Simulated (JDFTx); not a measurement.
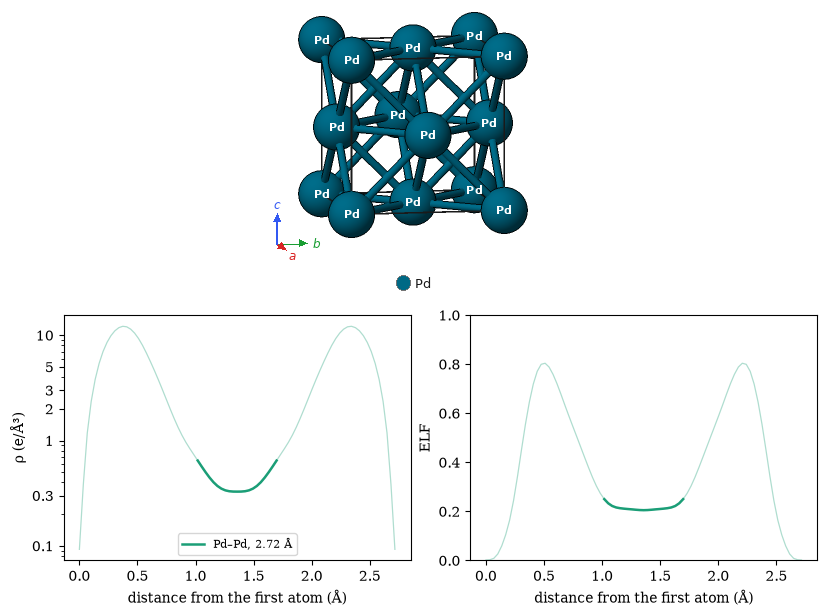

The picture shows: Pd. Valence electron density and ELF along straight lines between neighbouring atoms. Thin, pale parts lie inside the atomic spheres. The structure is drawn too.

Space group Fm-3m.

Level of theory: Kohn-Sham DFT of a periodic cell, PBE, PseudoDojo-SR-PBE-0.5-standard (JDFTx).

The density is the valence pseudo-density of a pseudopotential calculation; it isn't the true density close to the nuclei.

What can be read from the curves?

Pd–Pd (2.72 Å): the density is about 0.33 e/Å³ at the midpoint; the ELF is about 0.20 at the midpoint; no localised pair shows between them.

The PBE equation of state behind this took 29 s of wall time on one thread of Arm Neoverse V1. The command was `jdftx -c 1 -i Pd.in -o Pd.out`. The host was shared with other jobs.
